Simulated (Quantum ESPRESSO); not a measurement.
## Collinear magnetic orders of BaCoS2 with Quantum ESPRESSO

Aim: find out which collinear order of BaCoS2 costs least.

Program: Quantum ESPRESSO 7.5. Level of theory: LDA; plane waves with GBRV 1.5 LDA potentials, no spin-orbit coupling. Results are calculated unless marked as measured.

## (1) The structure

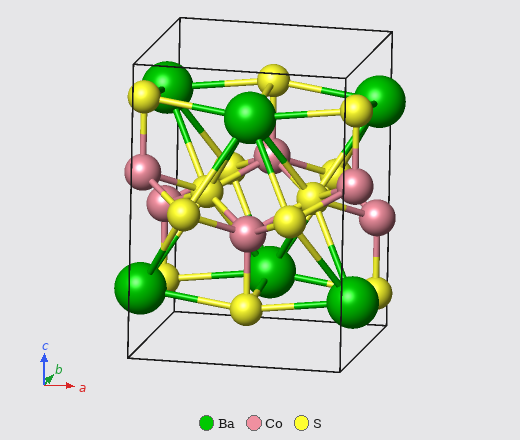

Start, viewed slightly off an axis; barium green, cobalt pink, sulfur yellow. This picture shows the conventional cell, with its axes. Some periodic images of atoms are drawn too.

The cell comes from the Crystallography Open Database.

## (2) Run 1, typed as ferro ++

The signs are those of the starting moments on the seeded atoms, the atoms that are given a moment.

pw.in

```
&CONTROL
  calculation = 'scf'
  prefix = 'pwscf'
  outdir = './tmp'
  pseudo_dir = './pseudo'
  disk_io = 'nowf'
/
&SYSTEM
  ibrav = 0
  celldm(1) = 8
  nat = 8
  ntyp = 3
  ecutwfc = 40
  ecutrho = 280
  nbnd = 54
  occupations = 'smearing'
  smearing = 'fd'
  degauss = 0.00367493
  nspin = 2
  starting_magnetization(1) = 0
  starting_magnetization(2) = 0.1765
  starting_magnetization(3) = 0
/
&ELECTRONS
  conv_thr = 1.6d-08
  electron_maxstep = 150
  mixing_beta = 0.3
/
ATOMIC_SPECIES
Ba    137.3270 ba_lda_v1.uspp.F.UPF
Co     58.9332 co_lda_v1.2.uspp.F.UPF
S      32.0600 s_lda_v1.4.uspp.F.UPF
CELL_PARAMETERS alat
   0.7607683054095   -0.7668272397966    0.0000000000000
   0.7607683054095    0.7668272397966    0.0000000000000
   0.0000000000000    0.0000000000000    2.1119106737286
ATOMIC_POSITIONS crystal
Ba      0.7500000000    0.2500000000    0.1981000000
Ba      0.2500000000    0.7500000000    0.8019000000
Co      0.7500000000    0.2500000000    0.5932000000
Co      0.2500000000    0.7500000000    0.4068000000
S       0.7500000000    0.2500000000    0.8496000000
S       0.2500000000    0.7500000000    0.1504000000
S       0.7500000000    0.7500000000    0.5000000000
S       0.2500000000    0.2500000000    0.5000000000
K_POINTS automatic
4 4 2 0 0 0
```

Launch:

```console
$ OMP_NUM_THREADS=1 mpirun -n 4 pw.x -nk 4 -in pw.in > pw.out
```

The program printed:

```text
Program PWSCF v.7.5 starts

     Message from routine setup:
     using ibrav=0 with symmetry is DISCOURAGED, use correct ibrav instead

     K-points division:     npool     =       4
     Subspace diagonalization in iterative solution of the eigenvalue problem:

     G-vector sticks info
     --------------------
     sticks:   dense  smooth     PW     G-vecs:    dense   smooth      PW
     Sum        1657     949    281                99833    43153    6917

     Using Slab Decomposition

     bravais-lattice index     =            0
     lattice parameter (alat)  =       8.0000  a.u.
     unit-cell volume          =    1261.6109 (a.u.)^3
     number of atoms/cell      =            8
     number of atomic types    =            3
     number of electrons       =        78.00
     number of Kohn-Sham states=           54
     kinetic-energy cutoff     =      40.0000  Ry
     charge density cutoff     =     280.0000  Ry
     scf convergence threshold =      1.6E-08
     mixing beta               =       0.3000
     number of iterations used =            8  plain     mixing
     Exchange-correlation=  SLA  PZ   NOGX NOGC
                           (   1   1   0   0   0   0   0)

     celldm(1)=   8.000000  celldm(2)=   0.000000  celldm(3)=   0.000000
     celldm(4)=   0.000000  celldm(5)=   0.000000  celldm(6)=   0.000000

     crystal axes: (cart. coord. in units of alat)
               a(1) = (   0.760768  -0.766827   0.000000 )
               a(2) = (   0.760768   0.766827   0.000000 )
               a(3) = (   0.000000   0.000000   2.111911 )

     reciprocal axes: (cart. coord. in units 2 pi/alat)
               b(1) = (  0.657230 -0.652037  0.000000 )
               b(2) = (  0.657230  0.652037 -0.000000 )
               b(3) = ( -0.000000  0.000000  0.473505 )

     PseudoPot. # 1 for Ba read from file:
     ba_lda_v1.uspp.F.UPF
     Pseudo is Ultrasoft + core correction, Zval = 10.0
     Generated by new atomic code, or converted to UPF format
     Using radial grid of  907 points,  7 beta functions with:
                l(1) =   0
                l(2) =   0
                l(3) =   1
                l(4) =   1
                l(5) =   2
                l(6) =   2
                l(7) =   3
     Q(r) pseudized with  6 coefficients,  rinner =    1.700   1.700   1.700
                                                       1.700   1.700   1.700
                                                       1.700

     PseudoPot. # 2 for Co read from file:
     co_lda_v1.2.uspp.F.UPF
     Pseudo is Ultrasoft + core correction, Zval = 17.0
     Generated by new atomic code, or converted to UPF format
     Using radial grid of  863 points,  6 beta functions with:
                l(1) =   0
                l(2) =   0
                l(3) =   1
                l(4) =   1
                l(5) =   2
                l(6) =   2
     Q(r) pseudized with  8 coefficients,  rinner =    1.200   1.200   1.200
                                                       1.200   1.200

     PseudoPot. # 3 for S  read from file:
     s_lda_v1.4.uspp.F.UPF
     Pseudo is Ultrasoft + core correction, Zval =  6.0
     Generated by new atomic code, or converted to UPF format
     Using radial grid of  907 points,  6 beta functions with:
                l(1) =   0
                l(2) =   0
                l(3) =   1
                l(4) =   1
                l(5) =   2
                l(6) =   2
     Q(r) pseudized with  8 coefficients,  rinner =    1.300   1.300   1.300
                                                       1.300   1.300

     atomic species   valence    mass     pseudopotential
     Ba               10.00   137.32700     Ba( 1.00)
     Co               17.00    58.93320     Co( 1.00)
     S                 6.00    32.06000     S ( 1.00)

     Starting magnetic structure
     atomic species   magnetization
     Ba              0.000
     Co              0.176
     S               0.000

      8 Sym. Ops., with inversion, found ( 4 have fractional translation)

   Cartesian axes

     site n.     atom                  positions (alat units)
         1        Ba     tau(   1) = (   0.7607683  -0.3834136   0.4183695  )
         2        Ba     tau(   2) = (   0.7607683   0.3834136   1.6935412  )
         3        Co     tau(   3) = (   0.7607683  -0.3834136   1.2527854  )
         4        Co     tau(   4) = (   0.7607683   0.3834136   0.8591253  )
         5        S      tau(   5) = (   0.7607683  -0.3834136   1.7942793  )
         6        S      tau(   6) = (   0.7607683   0.3834136   0.3176314  )
         7        S      tau(   7) = (   1.1411525  -0.0000000   1.0559553  )
         8        S      tau(   8) = (   0.3803842   0.0000000   1.0559553  )

     number of k points=    14  Fermi-Dirac smearing, width (Ry)=  0.0037
                       cart. coord. in units 2pi/alat
        k(    1) = (   0.0000000   0.0000000   0.0000000), wk =   0.0312500
        k(    2) = (   0.0000000   0.0000000  -0.2367524), wk =   0.0312500
        k(    3) = (   0.1643076   0.1630093   0.0000000), wk =   0.1250000
        k(    4) = (   0.1643076   0.1630093  -0.2367524), wk =   0.1250000
        k(    5) = (  -0.3286152  -0.3260187   0.0000000), wk =   0.0625000
        [... 9 further k-points ...]

     Dense  grid:    99833 G-vectors     FFT dimensions: (  48,  48,  90)

     Smooth grid:    43153 G-vectors     FFT dimensions: (  36,  36,  72)

     Check: negative core charge=   -0.000011
     Generating pointlists ...
     new r_m :   0.3036 (alat units)  2.4288 (a.u.) for type    1
     new r_m :   0.2234 (alat units)  1.7869 (a.u.) for type    2
     new r_m :   0.2234 (alat units)  1.7869 (a.u.) for type    3

     Initial potential from superposition of free atoms

     starting charge      75.9744, renormalised to      78.0000

     negative rho (up, down):  1.016E-01 1.016E-01
     Starting wfcs are   68 randomized atomic wfcs

     Self-consistent Calculation

     iteration #  1     ecut=    40.00 Ry     beta= 0.30
     Davidson diagonalization with overlap
     ethr =  1.00E-02,  avg # of iterations =  3.8

     negative rho (up, down):  9.753E-02 9.737E-02

     total energy              =    -832.21024738 Ry
     estimated scf accuracy    <       6.77965899 Ry

     total magnetization       =     6.13 Bohr mag/cell
     absolute magnetization    =     6.60 Bohr mag/cell

     iteration #  2     ecut=    40.00 Ry     beta= 0.30
     Davidson diagonalization with overlap
     ethr =  8.69E-03,  avg # of iterations =  2.8

     negative rho (up, down):  9.663E-02 9.651E-02

     total energy              =    -833.06424234 Ry
     estimated scf accuracy    <      14.52176121 Ry

     total magnetization       =     0.93 Bohr mag/cell
     absolute magnetization    =     1.16 Bohr mag/cell

     iteration #  3     ecut=    40.00 Ry     beta= 0.30
     Davidson diagonalization with overlap
     ethr =  8.69E-03,  avg # of iterations =  2.0

     negative rho (up, down):  9.528E-02 9.513E-02

     total energy              =    -834.33740014 Ry
     estimated scf accuracy    <       0.45777128 Ry

     total magnetization       =     4.25 Bohr mag/cell
     absolute magnetization    =     4.40 Bohr mag/cell

     [... further iterations left out ...]

     iteration # 13     ecut=    40.00 Ry     beta= 0.30
     Davidson diagonalization with overlap
     ethr =  2.95E-09,  avg # of iterations =  3.9

     negative rho (up, down):  9.068E-02 9.094E-02

     total energy              =    -834.39508608 Ry
     estimated scf accuracy    <       0.00000072 Ry

     total magnetization       =     4.02 Bohr mag/cell
     absolute magnetization    =     4.05 Bohr mag/cell

     iteration # 14     ecut=    40.00 Ry     beta= 0.30
     Davidson diagonalization with overlap
     ethr =  9.25E-10,  avg # of iterations =  2.2

     negative rho (up, down):  9.068E-02 9.094E-02

     total energy              =    -834.39508620 Ry
     estimated scf accuracy    <       0.00000004 Ry

     total magnetization       =     4.02 Bohr mag/cell
     absolute magnetization    =     4.05 Bohr mag/cell

     iteration # 15     ecut=    40.00 Ry     beta= 0.30
     Davidson diagonalization with overlap
     ethr =  4.84E-11,  avg # of iterations =  5.4

     negative rho (up, down):  9.068E-02 9.094E-02

     total energy              =    -834.39508623 Ry
     estimated scf accuracy    <       0.00000004 Ry

     total magnetization       =     4.02 Bohr mag/cell
     absolute magnetization    =     4.05 Bohr mag/cell

     iteration # 16     ecut=    40.00 Ry     beta= 0.30
     Davidson diagonalization with overlap
     ethr =  4.84E-11,  avg # of iterations =  1.9

     negative rho (up, down):  9.068E-02 9.094E-02

     Magnetic moment per site  (integrated on atomic sphere of radius R)
     atom   1 (R=0.304)  charge=  7.3870  magn=  0.0059
     atom   2 (R=0.304)  charge=  7.3870  magn=  0.0059
     atom   3 (R=0.223)  charge= 15.0647  magn=  1.6147
     atom   4 (R=0.223)  charge= 15.0647  magn=  1.6147
     atom   5 (R=0.223)  charge=  3.7570  magn=  0.1025
     atom   6 (R=0.223)  charge=  3.7570  magn=  0.1025
     atom   7 (R=0.223)  charge=  3.7187  magn=  0.0840
     atom   8 (R=0.223)  charge=  3.7187  magn=  0.0840

     End of self-consistent calculation

     [... lines left out ...]
     the Fermi energy is     8.2799 ev

!    total energy              =    -834.39508624 Ry
     estimated scf accuracy    <          1.7E-09 Ry
     smearing contrib. (-TS)   =      -0.00429406 Ry
     internal energy E=F+TS    =    -834.39079218 Ry

     The total energy is F=E-TS. E is the sum of the following terms:
     one-electron contribution =    -692.66255053 Ry
     hartree contribution      =     377.41562567 Ry
     xc contribution           =    -153.55336290 Ry
     ewald contribution        =    -365.59050443 Ry

     total magnetization       =     4.02 Bohr mag/cell
     absolute magnetization    =     4.05 Bohr mag/cell

     convergence has been achieved in  16 iterations

=------------------------------------------------------------------------------=
   JOB DONE.
=------------------------------------------------------------------------------=
```

The job ended after 58 s (4 MPI ranks of Intel Xeon Platinum 8375C at 2.90GHz (Ice Lake), shared host; peak memory 1.2 GiB; 3.9 min of CPU time).

Spin moment in the atom's sphere by atom:

```csv
atom,spin moment in the atom's sphere (μB)
Ba1,0.01
Ba2,0.01
Co3,1.61
Co4,1.61
S5,0.10
S6,0.10
S7,0.08
S8,0.08
```

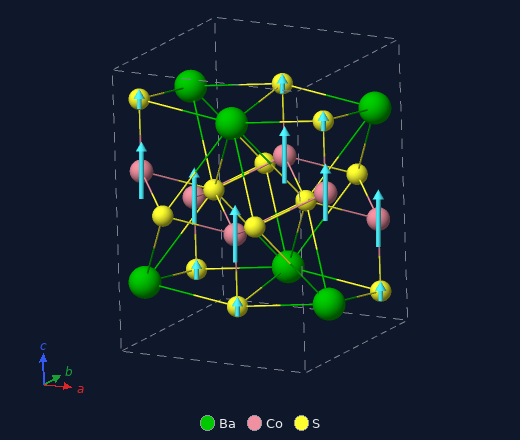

Spin moment in the atom's sphere as arrows, the longest 1.61 μB. Up and down stand for the sign. Arrows give size and sign along the axis of quantisation, drawn up and down the page. Each arrow also spans its atom, so small moments look longer than they are. Some periodic images of atoms are drawn too.

Read from the output:

- smearing term TS: 0.05842 eV
- magnetization: 4.022 μB
- absolute magnetization: 4.048 μB
- final state: ferromagnetic

(Part 1 of 2 ends here.)

[Logs and program files are shortened in this print: banners, set-up blocks, solver, clock and traceback lines can be left out without a mark of their own.]

[Logs are printed without paths, hosts, clocks, repeated set-up lines and the standing remarks that a program may print on its own settings, such as how far it seeks lower states.]

[Hosts, paths, dates, database ids (printed as entryN), source tags and the programs' standing remarks are cut or masked in the printed files.]

[Where a cell is said to come from a database of computed structures, the database is the Materials Project.]
